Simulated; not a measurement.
**GaPHS (doublet): B2PLYP, RPA-PBE over vertical spin and charge gaps and displaced geometries, cc-pVDZ**

Aim: run GaPHS (doublet) with these functionals over vertical spin and charge gaps and displaced geometries, and hold them against the top wave-function level at the same points.

Program: an electronic-structure code, Gaussian basis. Level of theory: cc-pVDZ, all electrons in the functionals, frozen cores in the correlation of double hybrids and RPA. These are calculated values, not measurements.

To be run: B2PLYP, RPA-PBE, at charge 0, doublet; charge 0, quartet; charge 1, singlet; charge 1, triplet; displaced geometry v1; displaced geometry v2.

30 further runs of the same task are left out: 3 for a known fault of the program, 10 that didn't finish, 17 set aside as unsound or not needed.

### 1 What is computed

The geometry is a PBE0/def2-TZVP stationary point (not a proven minimum). No spin-orbit coupling is included. The filled d shell of Ga may be among the frozen orbitals whatever the setting's name suggests; the logs give the count.

4 atoms, charge 0, spin multiplicity 2.

Atoms are counted from 1 here; the program's logs count them from 0.

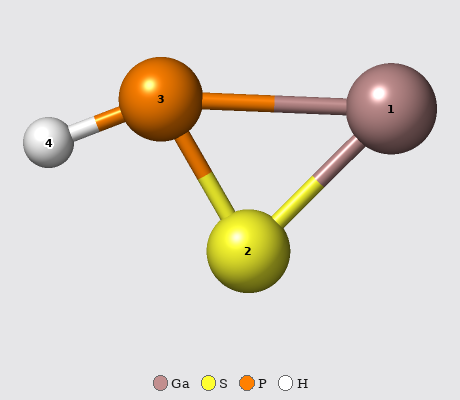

The structure; gallium pink, sulfur yellow, phosphorus orange, hydrogen white; atoms are numbered from 1 in the order of the file.

No dispersion term is added.

The geometry shown and the zero of energy belong to the point charge 0, doublet. The yardstick, UCCSDT(Q), and other wave-function levels (R restricted, U unrestricted, valence and pair active spaces) come from earlier runs.

### 2 B2PLYP, charge 0, doublet

Contents of in.yaml:

```yaml
crystal:
  periodic: [false, false, false]
  atoms:
    - {symbol: Ga, position_ang: [0.000000, -0.135446, 1.120787]}
    - {symbol: S, position_ang: [0.000000, 1.132131, -0.896746]}
    - {symbol: P, position_ang: [0.000000, -0.846268, -1.500035]}
    - {symbol: H, position_ang: [0.000000, -0.640869, -2.905642]}
basis:
  gaussian: {orbitals: cc-pVDZ}
magnetization: {spin_polarized: true, initial_magnetization: 1}
hamiltonian: {xc: {name: B2PLYP}}
correlation: {electrons: outside_noble_gas}
```

On the command line:

```sh
> dft run in.yaml --threads 1 --pin off --events-out ev --progress --plain --max-ram 2393MiB
```

What it wrote:

```text
Functional definition: B2PLYP
  name "B2PLYP"
  cite "Grimme, J. Chem. Phys. 124, 034108 (2006) doi:10.1063/1.2148954"
  cite "Becke, Phys. Rev. A 38, 3098 (1988) doi:10.1103/PhysRevA.38.3098"
  cite "Lee, Yang & Parr, Phys. Rev. B 37, 785 (1988) doi:10.1103/PhysRevB.37.785"
  parameter a = 0.53
  parameter c = 0.27
  exchange = (1 - a)*b88_x + a*exact_x
  correlation = (1 - c)*lyp_c + c*(mp2_os + mp2_ss)
753 factors; integrals over basis functions are off by at most 1.1e-3 eV
mean field evaluation 1: about -72495.7891 eV, gradient 9.5e0 eV
mean field evaluation 2: about -72495.8056 eV, gradient 9.5e0 eV
mean field evaluation 4: about -72496.5540 eV, gradient 1.4e0 eV
mean field evaluation 8: about -72496.5753 eV, gradient 9.2e-2 eV
mean field evaluation 16: about -72496.5756 eV, gradient 3.6e-4 eV
mean field -72496.57563749 eV, -2664.2000147339 hartree, gradient 1.2e-6 eV, S^2 0.761768; 0 other end points of the search recorded, 0 dependent functions left out
24 core orbitals not correlated: weight in the atoms' cores, before any rotation towards them, 0.992 or more for the frozen orbitals, at most 0.008 for the correlated occupied ones
reference -72496.57576948 eV, -2664.2000195842 hartree; 8, 7 occupied and 36, 37 virtual orbitals, 753 factors
second order -9.76228278 eV of doubles, -0.00000000 eV of singles
Total energy: -72499.21158583 eV, -2664.2968840485 hartree
```

Wall time 6 s (1 thread of Arm Neoverse V2, shared host).

From the report: ⟨S²⟩ of the determinant 0.762 (pure doublet: 0.75).

### 3 B2PLYP, charge 0, quartet

in.yaml: that of step 2 with these lines changed.

```diff
@@ -9,3 +9,3 @@
   gaussian: {orbitals: cc-pVDZ}
-magnetization: {spin_polarized: true, initial_magnetization: 1}
+magnetization: {spin_polarized: true, initial_magnetization: 3}
 hamiltonian: {xc: {name: B2PLYP}}
```

Same command.

What it wrote:

```text
Functional definition: B2PLYP
  name "B2PLYP"
  cite "Grimme, J. Chem. Phys. 124, 034108 (2006) doi:10.1063/1.2148954"
  cite "Becke, Phys. Rev. A 38, 3098 (1988) doi:10.1103/PhysRevA.38.3098"
  cite "Lee, Yang & Parr, Phys. Rev. B 37, 785 (1988) doi:10.1103/PhysRevB.37.785"
  parameter a = 0.53
  parameter c = 0.27
  exchange = (1 - a)*b88_x + a*exact_x
  correlation = (1 - c)*lyp_c + c*(mp2_os + mp2_ss)
753 factors; integrals over basis functions are off by at most 1.1e-3 eV
mean field evaluation 1: about -72492.2383 eV, gradient 8.6e0 eV
mean field evaluation 2: about -72492.2612 eV, gradient 8.6e0 eV
mean field evaluation 4: about -72493.3251 eV, gradient 1.4e0 eV
mean field evaluation 8: about -72493.4235 eV, gradient 3.7e-1 eV
mean field evaluation 16: about -72493.4308 eV, gradient 1.7e-3 eV
mean field evaluation 32: about -72493.4795 eV, gradient 6.7e-1 eV
mean field -72493.54069405 eV, -2664.0884826197 hartree, gradient 1.3e-6 eV, S^2 3.772650; 3 other end points of the search recorded, 0 dependent functions left out
24 core orbitals not correlated: weight in the atoms' cores, before any rotation towards them, 0.992 or more for the frozen orbitals, at most 0.011 for the correlated occupied ones
reference -72493.54082652 eV, -2664.0884874878 hartree; 9, 6 occupied and 35, 38 virtual orbitals, 753 factors
second order -9.16342505 eV of doubles, -0.00000000 eV of singles
Total energy: -72496.01495128 eV, -2664.1794098958 hartree
```

Run time: 18 s. Hardware: 1 thread of Arm Neoverse V2, shared host.

From the report: ⟨S²⟩ of the determinant 3.773 (pure quartet: 3.75).

From charge 0, doublet: +308.4 kJ/mol.

### 4 B2PLYP, charge 1, singlet

in.yaml: that of step 3 with these lines changed.

```diff
@@ -9,3 +9,4 @@
   gaussian: {orbitals: cc-pVDZ}
-magnetization: {spin_polarized: true, initial_magnetization: 3}
+total_charge: 1
+magnetization: {spin_polarized: true, initial_magnetization: 0}
 hamiltonian: {xc: {name: B2PLYP}}
```

The command is unchanged.

What it wrote:

```text
Functional definition: B2PLYP
  name "B2PLYP"
  cite "Grimme, J. Chem. Phys. 124, 034108 (2006) doi:10.1063/1.2148954"
  cite "Becke, Phys. Rev. A 38, 3098 (1988) doi:10.1103/PhysRevA.38.3098"
  cite "Lee, Yang & Parr, Phys. Rev. B 37, 785 (1988) doi:10.1103/PhysRevB.37.785"
  parameter a = 0.53
  parameter c = 0.27
  exchange = (1 - a)*b88_x + a*exact_x
  correlation = (1 - c)*lyp_c + c*(mp2_os + mp2_ss)
753 factors; integrals over basis functions are off by at most 1.1e-3 eV
mean field evaluation 1: about -72486.4714 eV, gradient 1.9e1 eV
mean field evaluation 2: about -72486.4933 eV, gradient 1.9e1 eV
mean field evaluation 4: about -72488.8630 eV, gradient 3.7e0 eV
mean field evaluation 8: about -72488.9650 eV, gradient 1.8e-2 eV
mean field evaluation 16: about -72488.9650 eV, gradient 9.2e-6 eV
mean field evaluation 32: about -72488.9285 eV, gradient 4.1e-1 eV
mean field -72488.96495465 eV, -2663.9203272983 hartree, gradient 9.2e-6 eV, S^2 0.000000; 6 other end points of the search recorded, 0 dependent functions left out
24 core orbitals not correlated: weight in the atoms' cores, before any rotation towards them, 0.984 or more for the frozen orbitals, at most 0.016 for the correlated occupied ones
reference -72488.96508928 eV, -2663.9203322456 hartree; 7, 7 occupied and 37, 37 virtual orbitals, 753 factors
second order -10.23687003 eV of doubles, -0.00000000 eV of singles
Total energy: -72491.72904418 eV, -2664.0219057150 hartree
```

Run time: 16 s. Hardware: 1 thread of Arm Neoverse V2, shared host.

From the report: ⟨S²⟩ of the determinant 0.000 (pure singlet: 0.00).

From charge 0, doublet: +722.0 kJ/mol.

### 5 B2PLYP, charge 1, triplet

in.yaml: that of step 4 with these lines changed.

```diff
@@ -10,3 +10,3 @@
 total_charge: 1
-magnetization: {spin_polarized: true, initial_magnetization: 0}
+magnetization: {spin_polarized: true, initial_magnetization: 2}
 hamiltonian: {xc: {name: B2PLYP}}
```

Same command.

What it wrote:

```text
Functional definition: B2PLYP
  name "B2PLYP"
  cite "Grimme, J. Chem. Phys. 124, 034108 (2006) doi:10.1063/1.2148954"
  cite "Becke, Phys. Rev. A 38, 3098 (1988) doi:10.1103/PhysRevA.38.3098"
  cite "Lee, Yang & Parr, Phys. Rev. B 37, 785 (1988) doi:10.1103/PhysRevB.37.785"
  parameter a = 0.53
  parameter c = 0.27
  exchange = (1 - a)*b88_x + a*exact_x
  correlation = (1 - c)*lyp_c + c*(mp2_os + mp2_ss)
753 factors; integrals over basis functions are off by at most 1.1e-3 eV
mean field evaluation 1: about -72484.0491 eV, gradient 2.0e1 eV
mean field evaluation 2: about -72484.0786 eV, gradient 2.0e1 eV
mean field evaluation 4: about -72487.9153 eV, gradient 3.0e0 eV
mean field evaluation 8: about -72488.0662 eV, gradient 2.7e-1 eV
mean field evaluation 16: about -72488.0719 eV, gradient 2.0e-3 eV
mean field evaluation 32: about -72487.9820 eV, gradient 1.3e0 eV
mean field -72488.07185085 eV, -2663.8875063390 hartree, gradient 2.1e-6 eV, S^2 2.031852; 6 other end points of the search recorded, 0 dependent functions left out
24 core orbitals not correlated: weight in the atoms' cores, before any rotation towards them, 0.991 or more for the frozen orbitals, at most 0.008 for the correlated occupied ones
reference -72488.07199035 eV, -2663.8875114654 hartree; 8, 6 occupied and 36, 38 virtual orbitals, 753 factors
second order -8.88141180 eV of doubles, -0.00000000 eV of singles
Total energy: -72490.46997154 eV, -2663.9756356486 hartree
```

Run time: 13 s. Hardware: 1 thread of Arm Neoverse V2, shared host; peak memory 0.28 GiB.

From the report: ⟨S²⟩ of the determinant 2.032 (pure triplet: 2.00).

From charge 0, doublet: +843.4 kJ/mol.

### 6 B2PLYP, displaced geometry v1

Contents of in.yaml:

```yaml
crystal:
  periodic: [false, false, false]
  atoms:
    - {symbol: Ga, position_ang: [-0.010294, -0.141424, 1.136090]}
    - {symbol: S, position_ang: [-0.011127, 1.110011, -0.892596]}
    - {symbol: P, position_ang: [0.036837, -0.809078, -1.538498]}
    - {symbol: H, position_ang: [-0.065940, -0.666494, -2.914303]}
basis:
  gaussian: {orbitals: cc-pVDZ}
magnetization: {spin_polarized: true, initial_magnetization: 1}
hamiltonian: {xc: {name: B2PLYP}}
correlation: {electrons: outside_noble_gas}
```

Same command.

What it wrote:

```text
Functional definition: B2PLYP
  name "B2PLYP"
  cite "Grimme, J. Chem. Phys. 124, 034108 (2006) doi:10.1063/1.2148954"
  cite "Becke, Phys. Rev. A 38, 3098 (1988) doi:10.1103/PhysRevA.38.3098"
  cite "Lee, Yang & Parr, Phys. Rev. B 37, 785 (1988) doi:10.1103/PhysRevB.37.785"
  parameter a = 0.53
  parameter c = 0.27
  exchange = (1 - a)*b88_x + a*exact_x
  correlation = (1 - c)*lyp_c + c*(mp2_os + mp2_ss)
753 factors; integrals over basis functions are off by at most 1.1e-3 eV
mean field evaluation 1: about -72495.7554 eV, gradient 9.3e0 eV
mean field evaluation 2: about -72495.7718 eV, gradient 9.3e0 eV
mean field evaluation 4: about -72496.5077 eV, gradient 1.4e0 eV
mean field evaluation 8: about -72496.5273 eV, gradient 8.8e-2 eV
mean field evaluation 16: about -72496.5277 eV, gradient 3.1e-4 eV
mean field -72496.52767915 eV, -2664.1982522972 hartree, gradient 1.7e-6 eV, S^2 0.761075; 0 other end points of the search recorded, 0 dependent functions left out
24 core orbitals not correlated: weight in the atoms' cores, before any rotation towards them, 0.991 or more for the frozen orbitals, at most 0.008 for the correlated occupied ones
reference -72496.52781063 eV, -2664.1982571291 hartree; 8, 7 occupied and 36, 37 virtual orbitals, 753 factors
second order -9.67598706 eV of doubles, -0.00000000 eV of singles
Total energy: -72499.14032713 eV, -2664.2942653398 hartree
```

It took 5.5 s on 1 thread of Arm Neoverse V2, shared host.

From the report: ⟨S²⟩ of the determinant 0.761 (pure doublet: 0.75).

From charge 0, doublet: +6.9 kJ/mol.

### 7 B2PLYP, displaced geometry v2

Contents of in.yaml:

```yaml
crystal:
  periodic: [false, false, false]
  atoms:
    - {symbol: Ga, position_ang: [0.059994, -0.131287, 1.117054]}
    - {symbol: S, position_ang: [-0.104880, 1.144664, -0.888885]}
    - {symbol: P, position_ang: [-0.028259, -0.866159, -1.500354]}
    - {symbol: H, position_ang: [0.054849, -0.716030, -2.887747]}
basis:
  gaussian: {orbitals: cc-pVDZ}
magnetization: {spin_polarized: true, initial_magnetization: 1}
hamiltonian: {xc: {name: B2PLYP}}
correlation: {electrons: outside_noble_gas}
```

Launched as before.

What it wrote:

```text
Functional definition: B2PLYP
  name "B2PLYP"
  cite "Grimme, J. Chem. Phys. 124, 034108 (2006) doi:10.1063/1.2148954"
  cite "Becke, Phys. Rev. A 38, 3098 (1988) doi:10.1103/PhysRevA.38.3098"
  cite "Lee, Yang & Parr, Phys. Rev. B 37, 785 (1988) doi:10.1103/PhysRevB.37.785"
  parameter a = 0.53
  parameter c = 0.27
  exchange = (1 - a)*b88_x + a*exact_x
  correlation = (1 - c)*lyp_c + c*(mp2_os + mp2_ss)
753 factors; integrals over basis functions are off by at most 1.1e-3 eV
mean field evaluation 1: about -72495.8038 eV, gradient 9.5e0 eV
mean field evaluation 2: about -72495.8200 eV, gradient 9.5e0 eV
mean field evaluation 4: about -72496.5569 eV, gradient 1.5e0 eV
mean field evaluation 8: about -72496.5801 eV, gradient 9.8e-2 eV
mean field evaluation 16: about -72496.5805 eV, gradient 3.8e-4 eV
mean field -72496.58050487 eV, -2664.2001936067 hartree, gradient 5.3e-6 eV, S^2 0.761825; 0 other end points of the search recorded, 0 dependent functions left out
24 core orbitals not correlated: weight in the atoms' cores, before any rotation towards them, 0.992 or more for the frozen orbitals, at most 0.007 for the correlated occupied ones
reference -72496.58063615 eV, -2664.2001984312 hartree; 8, 7 occupied and 36, 37 virtual orbitals, 753 factors
second order -9.77190421 eV of doubles, -0.00000000 eV of singles
Total energy: -72499.21905029 eV, -2664.2971583624 hartree
```

Run time: 6 s. Hardware: 1 thread of Arm Neoverse V2, shared host.

From the report: ⟨S²⟩ of the determinant 0.762 (pure doublet: 0.75).

From charge 0, doublet: -0.7 kJ/mol.

[end of part 1 of 2]
